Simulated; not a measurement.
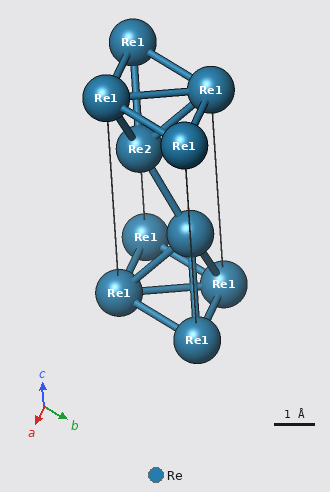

Fig. 1: The input geometry (ball-and-stick view of the reduced cell, seen at an oblique angle; atoms are numbered from 1 in the order of the input).

# Run report: Re, field-gradient calculation

Re (3 atoms in the cell), computed with DFT, PBE, PAW with the program's default frozen-core files, scalar-relativistic, no spin polarisation.

The structure derives from a Materials Project entry. It belongs to a series of runs on one base structure; here: equal xy, yz and zx shear strains of +2 %, PAW files. Figures and captions count atoms from 1; the log counts them from 0 in places.

The input
```yaml
crystal:
  lattice:
    - [1.4588993174, 0.879833717, 6.7204374041]
    - [-1.3089469875, 0.8521552539, 6.692758941]
    - [0.0510059128, -1.5310307283, 6.6826279204]
  atoms:
    - { symbol: Re, position: [0.0, 0.0, 0.0] }
    - { symbol: Re, position: [0.22217388, 0.22217388, 0.22217388] }
    - { symbol: Re, position: [0.77782612, 0.77782612, 0.77782612] }
kpoints:
  mp_grid: { grid: [15, 15, 15] }
scf:
  occupations: { method: fermi_dirac, width: 0.05 }
hamiltonian:
  xc: pbe
  pseudopotentials: { kind: paw }
output:
  forces: true
  stress: true
  eigenvalues: true
  efg: { contact_densities: true }
```

Run as:
```bash
dft run input.yaml --threads 1 --pin off --max-ram 6144MiB --backend cpu --events-out ev --progress --plain --runs-dir out
```

Output
```
basis.fft_grid_basis auto: the FFT boxes are laid along the combinations [[1, -1, 0], [0, 1, -1], [0, 0, 1]] of the cell's own vectors, 2.768, 2.744 and 6.856 Å long. The dense box has 20×20×48 points. Along the cell's own vectors, as sized, it would have 48×48×48, 5.76 times as many. basis.fft_grid_basis: typed keeps the cell's own vectors: state it where this run's energies or levels are differenced outside the engine with another run's, or held beside a run that keeps those vectors.
Re: output.efg is read without spin–orbit coupling, which moves field gradients at and beside such atoms by some per cent and up to a factor of two; PAW files take it under magnetization.noncollinear and magnetization.spin_orbit
Engine: dft, x86_64-unknown-linux-gnu
Pseudopotentials: kind: paw
Pseudopotential: Re, paw, valence charge 15, recommended cutoff 420 eV (normal), Re.paw
Functional definition: PBE
  parameter kappa = 0.804
  parameter beta = 0.06672455060314922
  exchange = pbe_x(kappa = kappa, mu = beta*pi^2/3)
  correlation = pbe_c(beta = beta)
Crystal: 3 atoms, lattice volume = 44.429 Å³
Basis set: ecut = 420 eV, 873 PW (Γ), FFT grids on a1−a2, a2−a3, a3, exchange–correlation on 40×40×96 points (8 copies of the dense FFT grid, shifted against one another)
Bands: 27, of which v1, the nominal top of the filled ones, is band 23 counted from 1 (22 counted from 0)
Symmetry: 2 space group operations
Space group: P-1 (ITA 2), of the structure as read, at distance tolerance 3.5e-5 Å
k-points: 1688 of 3375
Non-local potential: Re, projectors of the file, l = 0: 3, l = 1: 2, l = 2: 2, l = 3: 1
PAW form: soft (Blöchl's): semilocal exchange-correlation on the pseudo side does not see the compensation charge
PAW one-centre angular grid: Re, 590 points (default); XC on 64 Gauss nodes
Initial density: superposition of atomic densities (neutral atoms: chi_scale 0, normalization atom), corrected by the library's trained network
Initial wavefunctions: pseudopotential atomic-orbital guess
Functional: x = pbe(κ = 0.804, μ = 0.2195149727645171), c = pbe(β = 0.06672455060314922)
SCF iter   1: F=—  HF=-32604.169993 eV  |F-HF|=—  |Δ(HF+E_count)|=         —  Δρ=7.77e-3  dr2=1.01e-2  ethr=1.77e-3  ⟨swp⟩=5.6  Hψ=174492  notcnv=0
preconditioner: auto → Kerker (q_TF=auto, 2.734 Å⁻¹)  [metal: Δε(μ)=0.002 eV  Ē_g=5.462 eV  σ=0.050 eV  W_gap=0.01  n_scr=16 (ndim 8)  ℏωp=25.5 eV  f_vac=0.000  D(μ)=2.52/eV (n_scr^D=30)]
SCF iter   2: F=—  HF=-32604.173052 eV  |F-HF|=—  |Δ(HF+E_count)|=   3.06e-3  Δρ=4.51e-3  dr2=3.68e-3  ethr=2.24e-5  ⟨swp⟩=1.7  Hψ=66432  notcnv=0
SCF iter   3: F=—  HF=-32604.174217 eV  |F-HF|=—  |Δ(HF+E_count)|=   1.16e-3  Δρ=3.56e-4  dr2=4.22e-5  ethr=8.18e-6  ⟨swp⟩=2.4  Hψ=70901  notcnv=0
SCF iter   4: F=—  HF=-32604.174232 eV  |F-HF|=—  |Δ(HF+E_count)|=   1.51e-5  Δρ=5.56e-5  dr2=9.47e-7  ethr=9.38e-8  ⟨swp⟩=2.4  Hψ=72447  notcnv=0
iter 5 did not close the SCF: its close was put off for the readings that it lacked (scf_convergence_deferred on its scf_iter line)
SCF iter   5: F=-32604.174232 eV  HF=-32604.174232 eV  |F-HF|=2.31e-8  |Δ(HF+E_count)|=   5.24e-8  Δρ=1.71e-5  dr2=8.49e-8  ethr=2.10e-9  ⟨swp⟩=1.2  Hψ=50829  notcnv=0
SCF iter   6: F=-32604.174232 eV  HF=-32604.174232 eV  |F-HF|=2.15e-10  |Δ(HF+E_count)|=   5.44e-9  Δρ=1.92e-6  dr2=1.23e-9  ethr=1.89e-10  ⟨swp⟩=2.3  Hψ=162013  notcnv=0
SCF 1 converged in 6 iterations: F = -32604.174232 eV  dr2 = 1.23e-9
  greatest PAW one-centre occupation: 1.000 electrons in one spin orbital (limit 2), on the Re atom at site 0 (counted from 0), in its partial waves of l = 0
```

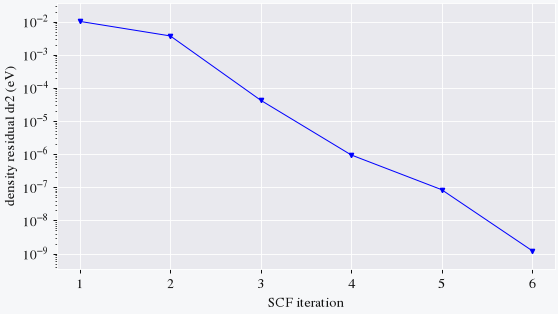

Fig. 2: Convergence of the self-consistent field: density residual dr2 against the SCF iteration. The residual falls at every step.

```
SCF converged after 6 iterations
Free energy (F): -32604.174232 eV
Harris-Foulkes:  -32604.174232 eV  (|F-HF|=2.15e-10)
Internal energy: -32604.153419 eV  (E = F + TS)
E sigma→0 (E₀):  -32604.163826 eV
Entropy (-TS):   -0.020813 eV (-6.938 meV/atom)
Fermi energy:    23.910505 eV
--- Per-component energies (eV) ---
  E_band       = -222.125228
  E_kinetic    = 1623.588201
  E_local      = -2289.440629  (includes V_loc(G=0)·N_el)
  E_nonlocal   = 145.284771
  E_hartree    = 820.688986
  E_xc         = -1212.224294
  E_vxc        = -912.617217  (∫ρ·V_xc dr)
  E_paw        = -25976.905338  (= ΣΔE_a)
  E_vpaw       = -430.318868  (= ΣTr[D̂ρ^β])
  E_aug_tail   = -0.000228  (compensation charges beyond the density's cutoff)
  E_ewald      = -5715.144889
  E_smearing   = -0.020813  (= −TS)
  E_closure    = 0.000000  (closes the sum)
  Σ components = -32604.174232   (vs F -32604.174232, Δ=0.00e0)
--- Forces (eV/Å), atoms counted from 1 ---
  atom   1  Re     0.00000000     0.00000000     0.00000000
  atom   2  Re     0.04704522    -0.00816812    -0.02569719
  atom   3  Re    -0.04704522     0.00816812     0.02569719
  max |Σ_I F_I| component: 0.00e0 eV/Å
--- Stress (GPa, compression-positive) ---
        3.919387      -3.879547      -3.381549
       -3.879547       4.369331      -3.315170
       -3.381548      -3.315170       3.568261
  P = ⅓ Tr σ = 3.9523 GPa (39.523 kbar)
--- PAW observables at the nuclei: V_zz in 10²¹ V/m², potentials from the cell's mean, atoms counted from 1 ---
  atom   1  Re V_zz =    -8.627421   η = 0.8222   by run symmetry: allowed
            electrostatic potential = -15143.881408 V   contact ρ = 9543541.697210 e/Å³
  atom   2  Re V_zz =    +2.703629   η = 0.9038   by run symmetry: allowed
            electrostatic potential = -15143.957060 V   contact ρ = 9543538.187086 e/Å³
  atom   3  Re V_zz =    +2.703629   η = 0.9038   by run symmetry: allowed
            electrostatic potential = -15143.957060 V   contact ρ = 9543538.187086 e/Å³
--- Band table (eV; the first three rows and the last of 1688) ---
  k-point 0: bands = ["-55.9893", "-55.8879", "-55.8507", "-18.2077", "-18.1683", "-17.4666", "-17.4262", "-17.3919", "-17.3408", "-17.2937", "-17.2344", "-17.2283", "13.9914", "17.0543", "17.1133", "21.7360", "22.0659", "22.1197", "22.1559", "22.1636", "22.2945", "22.5660", "22.5966", "22.9701", "24.3914", "24.5385", "26.4070"]
  k-point 1: bands = ["-55.9853", "-55.8854", "-55.8479", "-18.2177", "-18.1453", "-17.4902", "-17.4485", "-17.4098", "-17.3661", "-17.3119", "-17.2635", "-17.2360", "14.1782", "17.2094", "17.3176", "21.4814", "21.6596", "21.8697", "22.1335", "22.2147", "22.4547", "22.6900", "22.8011", "23.0593", "24.2069", "24.4056", "26.5692"]
  k-point 2: bands = ["-55.9738", "-55.8780", "-55.8403", "-18.2223", "-18.1106", "-17.5775", "-17.4914", "-17.4790", "-17.4168", "-17.4009", "-17.3010", "-17.2563", "14.7133", "17.6416", "17.8694", "20.7303", "21.0491", "21.5413", "21.8634", "22.4825", "22.7483", "22.9594", "23.0912", "23.2405", "23.8642", "24.1825", "26.6359"]
  k-point 1687: bands = ["-55.9034", "-55.8170", "-55.8056", "-18.3869", "-18.3635", "-18.2188", "-17.7901", "-17.6851", "-17.6429", "-17.5615", "-17.4628", "-17.3757", "17.2871", "17.8594", "18.2222", "19.0732", "19.2400", "21.6799", "22.0423", "22.3686", "23.3323", "25.4857", "25.5719", "26.2372", "27.6558", "27.9483", "28.1039"]
```

Results in brief

- outcome: converged
- space group (tolerance 0.01 Å): P-1 (2)
- electrons treated: 45
- free energy: −32604.1742 eV
- Fermi energy: 23.911 eV
- pressure: 3.95 GPa
- field gradient V_zz (10²¹ V/m²): Re −8.63, Re 2.70, Re 2.70
- largest force (length of the vector): 0.054 eV/Å
- hardware: 1 thread of Intel Xeon (Sapphire Rapids), 64 GiB of memory available, shared host
- wall time: 55 s
- peak memory: 1.6 GiB

Remarks

Warnings of the run: the field gradients leave out spin–orbit coupling. Spin–orbit coupling is left out, which matters for Re.
